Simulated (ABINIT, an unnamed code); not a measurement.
# RbCl (Fm-3m): bands and cutoff in G0W0 with ABINIT

What does each rung of G0W0 on RbCl (Fm-3m) cost, and what does it buy?

Program: ABINIT 10.8.3. Level of theory: LDA and many-body steps on it, plane waves. Results are calculated unless marked as measured.

The database entry behind the starting cell differs from later determinations by our own check (about 0.5 % short), so it need not match the best structure at ambient conditions.

### Step 1. Set-up

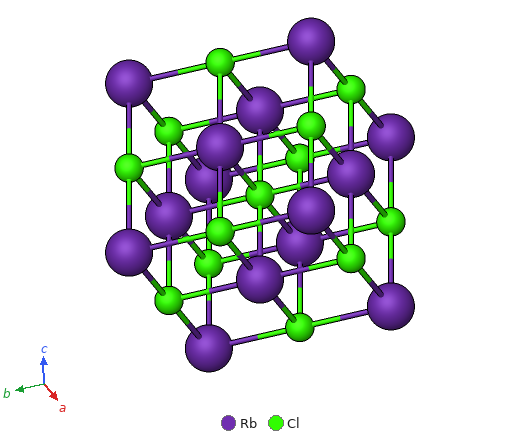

Start, viewed from a free direction; rubidium purple, chlorine green. This picture shows the conventional cell, with its axes. Some periodic images of atoms are drawn too.

Structure file:

```cif
data_structure
_symmetry_space_group_name_H-M 'P 1'
_symmetry_Int_Tables_number 1
_cell_length_a 4.6301
_cell_length_b 4.6301
_cell_length_c 4.6301
_cell_angle_alpha 60.000
_cell_angle_beta 60.000
_cell_angle_gamma 60.000
_cell_volume 70.19
loop_
_atom_site_label
_atom_site_type_symbol
_atom_site_fract_x
_atom_site_fract_y
_atom_site_fract_z
_atom_site_occupancy
Rb1 Rb 0.00000 0.00000 0.00000 1
Cl2 Cl 0.50000 0.50000 0.50000 1
```

The cell and positions come from the Crystallography Open Database and are kept as given unless a step says otherwise.

### Step 2. Empty states on the mesh, 4×4×4 mesh, 338 bands

This step: ABINIT 10.8.3; DFT, LDA, plane waves, norm-conserving pseudopotentials.

The sums over transitions need many empty states on a uniform mesh; this step solves for them.

run.abi reads:

```
acell 3*1.0 Angstrom
rprim 
  -0.000000000000 3.274000000000 3.274000000000
  3.274000000000 0.000000000000 3.274000000000
  3.274000000000 3.274000000000 -0.000000000000
ntypat 2
znucl 37 17
natom 2
typat 1 2
xred 
  0.000000000000 0.000000000000 0.000000000000
  0.500000000000 0.500000000000 0.500000000000
pp_dirpath "pseudos"
pseudos "Rb.upf, Cl.upf"
ecut 24
ngkpt 4 4 4
nshiftk 1
shiftk 0 0 0
kptopt 1
chksymbreak 0
irdden 1
istwfk *1
nband 338
prtvol 0
optdriver 6
gwr_task "HDIAGO"
paral_kgb 0
occopt 1
indata_prefix "in"
outdata_prefix "out"
tmpdata_prefix "tmp"
```

On the command line:

```sh
> OMP_NUM_THREADS=1 mpirun -n 4 abinit run.abi > log
```

Log:

```text
.Version 10.8.3 of ABINIT. v10.8.2 released Aug 2026.

 Symmetries : space group Fm -3 m (#225); Bravais cF (face-center cubic)
[... echo of the input left out ...]
== DATASET  1 ==================================================================
-   mpi_nproc: 4, omp_nthreads: 1 (-1 if OMP is not activated)

--- !DatasetInfo
iteration_state: {dtset: 1, }
dimensions: {natom: 2, nkpt: 8, mband: 338, nsppol: 1, nspinor: 1, nspden: 1, mpw: 2698, }
cutoff_energies: {ecut:  24.0, pawecutdg:  -1.0, }
[...]
Direct band gap semiconductor
 Fundamental gap:     4.595 (eV)
   VBM:    -1.612 (eV) at k: [ 0.0000E+00,  0.0000E+00,  0.0000E+00]
   CBM:     2.983 (eV) at k: [ 0.0000E+00,  0.0000E+00,  0.0000E+00]
 Direct gap:         4.595 (eV) at k: [ 0.0000E+00,  0.0000E+00,  0.0000E+00]

== END DATASET(S) ==============================================================
================================================================================

 -outvars: echo values of variables after computation  --------
           etotal      0.0000000000E+00
            nband         338
             nkpt           8
          spgroup         225
 [... the other variables as echoed above ...]

 Calculation completed.
```

Run time: 27 s. Hardware: 4 MPI ranks of Arm Neoverse V2, shared host; peak memory 1.8 GiB.

This step gave:

| Property | Result |
| --- | --- |
| gap | 4.595 eV |
| k of the valence top | 0, 0, 0 |
| k of the conduction bottom | 0, 0, 0 |
| least direct gap | 4.595 eV |
| k points computed | 8 |
| lowest point of the top converged band, above the valence top | 151.1280 eV |

On this mesh the gap is 4.595 eV.

The density comes from a self-consistent run that is not shown.

### Step 3. Screening, 4×4×4 mesh, 48 bands, screening to 76.2 eV

The RPA dielectric matrix is built and inverted for each q.

This step: RPA screening on LDA, plane waves, norm-conserving pseudopotentials.

Edit run.abi of step 2 so:

```diff
@@ -20,10 +20,11 @@
 chksymbreak 0
-irdden 1
 istwfk *1
-nband 338
-prtvol 0
-optdriver 6
-gwr_task "HDIAGO"
-paral_kgb 0
 occopt 1
+irdwfk 1
+optdriver 3
+nband 48
+ecuteps 2.8
+inclvkb 2
+awtr 1
+symchi 1
 indata_prefix "in"
```

Log:

```text
.Version 10.8.3 of ABINIT. v10.8.2 released Aug 2026.

 Symmetries : space group Fm -3 m (#225); Bravais cF (face-center cubic)
[... echo of the input left out ...]
== DATASET  1 ==================================================================
-   mpi_nproc: 4, omp_nthreads: 1 (-1 if OMP is not activated)

--- !DatasetInfo
iteration_state: {dtset: 1, }
dimensions: {natom: 2, nkpt: 8, mband: 48, nsppol: 1, nspinor: 1, nspden: 1, mpw: 2698, }
cutoff_energies: {ecut:  24.0, pawecutdg:  -1.0, }
electrons: {nelect:   1.60000000E+01, charge:   0.00000000E+00, occopt:   1.00000000E+00, tsmear:   1.00000000E-02, }

 SCREENING: Calculation of the susceptibility and dielectric matrices

 Based on a program developped by R.W. Godby, V. Olevano, G. Onida, and L. Reining.
 Incorporated in ABINIT by V. Olevano, G.-M. Rignanese, and M. Torrent.
.Using double precision arithmetic ; gwpc =  8

[... cell and pseudopotentials left out ...]
--------------------------------------------------------------------------------

 ==== K-mesh for the wavefunctions ====
 Number of points in the irreducible wedge :     8
[... list of points left out ...]
 Together with 48 symmetry operations and time-reversal symmetry
 yields    64 points in the full Brillouin Zone.

 ==== Q-mesh for the screening function ====
 Number of points in the irreducible wedge :     8
[... list of points left out ...]
 Together with 48 symmetry operations and time-reversal symmetry
 yields    64 points in the full Brillouin Zone.

 setmesh: FFT mesh size selected  =    25x   25x   25
          total number of points  =        15625

 vcoul_init : cutoff-mode = AUXILIARY_FUNCTION
 q-points for optical limit:   1
     1)      0.000010    0.000020    0.000030

- screening: taking advantage of time-reversal symmetry
- Maximum band index for partially occupied states nbvw = 8
- Remaining bands to be divided among processors   nbcw = 40
- Number of bands treated by each node ~10

 Number of electrons calculated from density =   16.0000; Expected =   16.0000
 average of density, n =  0.033780
 r_s =    1.9190
 omega_plasma =   17.7290 [eV]

 calculating chi0 at frequencies [eV] :
  1    0.000000E+00    0.000000E+00
  2    0.000000E+00    1.772900E+01

--------------------------------------------------------------------------------
  q-point number  1        q = ( 0.000000, 0.000000, 0.000000) [r.l.u.]
--------------------------------------------------------------------------------
[... chi0 elements left out ...]
 For q-point:  0.000010 0.000020 0.000030
  dielectric constant =   2.3096
  dielectric constant without local fields =   2.7329

  Average fulfillment of the sum rule on Im[epsilon] for q-point    1 :     59.43  [%]
[... wings left out ...]
  q-point number  2        q = ( 0.250000, 0.000000, 0.000000) [r.l.u.]
--------------------------------------------------------------------------------
[... chi0 elements left out ...]
  Average fulfillment of the sum rule on Im[epsilon] for q-point    2 :     77.54  [%]

 [... 6 further q-points ...]
```

Elapsed: 4.6 s, on 4 MPI ranks; peak memory 0.48 GiB.

Numbers from this step:

| Item | Value |
| --- | --- |
| ε∞ with local fields, on this mesh, along the program's q direction | 2.310 |
| the same without local fields | 2.733 |
| plasma frequency | 17.73 eV |
| plane waves in the screening matrix | 113 |

Local fields lower ε∞ by 15 %.

### Step 4. 48 bands, 76.2 eV

The self-energy is evaluated for the states that the input lists, and the levels follow from it, in one-shot runs by the linearised quasiparticle equation.

This step: G0W0 on LDA, plane waves, norm-conserving pseudopotentials.

Edit run.abi of step 3 so:

```diff
@@ -23,8 +23,15 @@
 irdwfk 1
-optdriver 3
+optdriver 4
 nband 48
+gwcalctyp 0
+ecutsigx 24
+symsigma 1
+nkptgw 1
+kptgw 
+  0.0000000000 0.0000000000 0.0000000000
+bdgw 
+  6 12
 ecuteps 2.8
-inclvkb 2
-awtr 1
-symchi 1
+irdscr 1
+ppmodel 1
 indata_prefix "in"
```

Log:

```text
.Version 10.8.3 of ABINIT. v10.8.2 released Aug 2026.

 Symmetries : space group Fm -3 m (#225); Bravais cF (face-center cubic)
[... echo of the input left out ...]
== DATASET  1 ==================================================================
-   mpi_nproc: 4, omp_nthreads: 1 (-1 if OMP is not activated)

--- !DatasetInfo
iteration_state: {dtset: 1, }
dimensions: {natom: 2, nkpt: 8, mband: 48, nsppol: 1, nspinor: 1, nspden: 1, mpw: 2698, }
cutoff_energies: {ecut:  24.0, pawecutdg:  -1.0, }
electrons: {nelect:   1.60000000E+01, charge:   0.00000000E+00, occopt:   1.00000000E+00, tsmear:   1.00000000E-02, }

 SIGMA: Calculation of the GW corrections

 Based on a program developped by R.W. Godby, V. Olevano, G. Onida, and L. Reining.
 Incorporated in ABINIT by V. Olevano, G.-M. Rignanese, and M. Torrent.
.Using double precision arithmetic ; gwpc =  8

[... cell and pseudopotentials left out ...]
--------------------------------------------------------------------------------

 ==== K-mesh for the wavefunctions ====
 Number of points in the irreducible wedge :     8
[... list of points left out ...]
 Together with 48 symmetry operations and time-reversal symmetry
 yields    64 points in the full Brillouin Zone.

 ==== Q-mesh for screening function ====
 Number of points in the irreducible wedge :     8
[... list of points left out ...]
 Together with 48 symmetry operations and time-reversal symmetry
 yields    64 points in the full Brillouin Zone.

 vcoul_init : cutoff-mode = AUXILIARY_FUNCTION
 q-points for optical limit:   1
     1)      0.000010    0.000020    0.000030
 setmesh: FFT mesh size selected  =    40x   40x   40
          total number of points  =        64000

 Number of electrons calculated from density =   16.0000; Expected =   16.0000
 average of density, n =  0.033780
 r_s =    1.9190
 omega_plasma =   17.7290 [eV]

 === KS Band Gaps ===
  >>>> For spin  1
   Minimum direct gap =   4.5949 [eV], located at k-point      :   0.0000  0.0000  0.0000
   Fundamental gap    =   4.5949 [eV], Top of valence bands at :   0.0000  0.0000  0.0000
                                       Bottom of conduction at :   0.0000  0.0000  0.0000
 SIGMA fundamental parameters:
 PLASMON POLE MODEL  1
 number of plane-waves for SigmaX                 2685
 number of plane-waves for SigmaC and W            113
 number of plane-waves for wavefunctions          2685
 number of bands                                    48
 number of independent spin polarizations            1
 number of spinorial components                      1
 number of k-points in IBZ                           8
 number of q-points in IBZ                           8
 number of symmetry operations                      48
 number of k-points in BZ                           64
 number of q-points in BZ                           64
 number of frequencies for dSigma/dE                 9
 frequency step for dSigma/dE [eV]                0.25
 number of omega for Sigma on real axis              0
 max omega for Sigma on real axis  [eV]           0.00
 zcut for avoiding poles [eV]                     0.10

 EPSILON^-1 parameters (SCR file):
 dimension of the eps^-1 matrix on file            113
 dimension of the eps^-1 matrix used               113
 number of plane-waves for wavefunctions          2685
 number of bands                                    48
 number of q-points in IBZ                           8
 number of frequencies                               2
 number of real frequencies                          1
 number of imag frequencies                          1

 matrix elements of self-energy operator (all in [eV])

 Perturbative Calculation

--- !SelfEnergy_ee
iteration_state: {dtset: 1, }
kpoint     : [   0.000,    0.000,    0.000, ]
spin       : 1
KS_gap     :    4.595
QP_gap     :    7.571
Delta_QP_KS:    2.976
data: !SigmaeeData |
     Band     E0 <VxcDFT>   SigX SigC(E0)      Z dSigC/dE  Sig(E)    E-E0       E
        6  -1.612 -13.898 -18.466   2.505   0.807  -0.239 -15.564  -1.667  -3.279
        7  -1.612 -13.898 -18.466   2.505   0.807  -0.239 -15.564  -1.667  -3.279
        8  -1.612 -13.898 -18.466   2.505   0.807  -0.239 -15.564  -1.667  -3.279
        9   2.983  -7.316  -3.142  -2.673   0.873  -0.146  -6.006   1.310   4.292
       10   6.105  -8.154  -3.404  -2.596   0.871  -0.148  -6.278   1.876   7.982
       11   6.105  -8.154  -3.404  -2.596   0.871  -0.148  -6.278   1.876   7.982
       12   6.105  -8.154  -3.404  -2.596   0.871  -0.148  -6.278   1.876   7.982

== END DATASET(S) ==============================================================
================================================================================

 -outvars: echo values of variables after computation  --------
           etotal      0.0000000000E+00
            nband          48
             nkpt           8
          spgroup         225
 [... the other variables as echoed above ...]

 Calculation completed.
```

It took 2.4 s on 4 MPI ranks; peak memory 0.15 GiB; 9.4 s of CPU time.

This step gave:

```yaml
g0w0_gap_on_the_points_computed: 7.571 eV
starting_gap_on_the_mesh: 4.595 eV
k_of_the_valence_top: 0, 0, 0
k_of_the_conduction_bottom: 0, 0, 0
z_at_the_valence_top: 0.807
z_at_the_conduction_bottom: 0.873
least_direct_g0w0_gap_on_the_computed_points: 7.571 eV
```

The gap on the mesh goes from 4.59 eV to 7.57 eV, a correction of +2.98 eV.

### Step 5. Screening, 4×4×4 mesh, 139 bands, screening to 141.5 eV

This step: RPA screening on LDA, plane waves, norm-conserving pseudopotentials.

Edit run.abi of step 4 so:

```diff
@@ -23,15 +23,8 @@
 irdwfk 1
-optdriver 4
-nband 48
-gwcalctyp 0
-ecutsigx 24
-symsigma 1
-nkptgw 1
-kptgw 
-  0.0000000000 0.0000000000 0.0000000000
-bdgw 
-  6 12
-ecuteps 2.8
-irdscr 1
-ppmodel 1
+optdriver 3
+nband 139
+ecuteps 5.2
+inclvkb 2
+awtr 1
+symchi 1
 indata_prefix "in"
```

Log:

```text
.Version 10.8.3 of ABINIT. v10.8.2 released Aug 2026.

 Symmetries : space group Fm -3 m (#225); Bravais cF (face-center cubic)
[... echo of the input left out ...]
== DATASET  1 ==================================================================
-   mpi_nproc: 4, omp_nthreads: 1 (-1 if OMP is not activated)

--- !DatasetInfo
iteration_state: {dtset: 1, }
dimensions: {natom: 2, nkpt: 8, mband: 139, nsppol: 1, nspinor: 1, nspden: 1, mpw: 2698, }
cutoff_energies: {ecut:  24.0, pawecutdg:  -1.0, }
electrons: {nelect:   1.60000000E+01, charge:   0.00000000E+00, occopt:   1.00000000E+00, tsmear:   1.00000000E-02, }

 SCREENING: Calculation of the susceptibility and dielectric matrices

 Based on a program developped by R.W. Godby, V. Olevano, G. Onida, and L. Reining.
 Incorporated in ABINIT by V. Olevano, G.-M. Rignanese, and M. Torrent.
.Using double precision arithmetic ; gwpc =  8

[... cell and pseudopotentials left out ...]
--------------------------------------------------------------------------------

 ==== K-mesh for the wavefunctions ====
 Number of points in the irreducible wedge :     8
[... list of points left out ...]
 Together with 48 symmetry operations and time-reversal symmetry
 yields    64 points in the full Brillouin Zone.

 ==== Q-mesh for the screening function ====
 Number of points in the irreducible wedge :     8
[... list of points left out ...]
 Together with 48 symmetry operations and time-reversal symmetry
 yields    64 points in the full Brillouin Zone.

 setmesh: FFT mesh size selected  =    30x   30x   30
          total number of points  =        27000

 vcoul_init : cutoff-mode = AUXILIARY_FUNCTION
 q-points for optical limit:   1
     1)      0.000010    0.000020    0.000030

- screening: taking advantage of time-reversal symmetry
- Maximum band index for partially occupied states nbvw = 8
- Remaining bands to be divided among processors   nbcw = 131
- Number of bands treated by each node ~32

 Number of electrons calculated from density =   16.0000; Expected =   16.0000
 average of density, n =  0.033780
 r_s =    1.9190
 omega_plasma =   17.7290 [eV]

 calculating chi0 at frequencies [eV] :
  1    0.000000E+00    0.000000E+00
  2    0.000000E+00    1.772900E+01

--------------------------------------------------------------------------------
  q-point number  1        q = ( 0.000000, 0.000000, 0.000000) [r.l.u.]
--------------------------------------------------------------------------------
[... chi0 elements left out ...]
 For q-point:  0.000010 0.000020 0.000030
  dielectric constant =   2.3102
  dielectric constant without local fields =   2.7363

  Average fulfillment of the sum rule on Im[epsilon] for q-point    1 :     82.02  [%]
[... wings left out ...]
  q-point number  2        q = ( 0.250000, 0.000000, 0.000000) [r.l.u.]
--------------------------------------------------------------------------------
[... chi0 elements left out ...]
  Average fulfillment of the sum rule on Im[epsilon] for q-point    2 :     88.22  [%]

 [... 6 further q-points ...]
```

The job ended after 24 s (4 MPI ranks; peak memory 0.95 GiB; 96 s of CPU time).

This step gave:

```yaml
eps_infinity_with_local_fields_on_this_mesh_along_the_program_s_q_direction: 2.310
the_same_without_local_fields: 2.736
plasma_frequency: 17.73 eV
plane_waves_in_the_screening_matrix: 283
```

(Part 1 of 2 ends here.)

[Paths, hosts, dates, memory and timing lines, banners, echoed tables and standing remarks are left out of the program output.]

[Logs are printed without paths, hosts, clocks, repeated set-up lines and the standing remarks that a program may print on its own settings, such as how far it seeks lower states.]

[Runs of the session that timed out or met a known fault of the program may be left out.]

[Hosts, paths, dates, database ids (printed as entryN), source tags and the programs' standing remarks are cut or masked in the printed files.]

[G0W0 gaps are taken among the corrected bands and points alone; a level outside them can change the order at an edge.]

[Where the unnamed code stands beside ABINIT at settings called matched, ABINIT's density can come from a denser mesh and the files from another edition; pairs whose starting gaps differed by over 0.03 eV were left out, so agreement reads better than it is.]
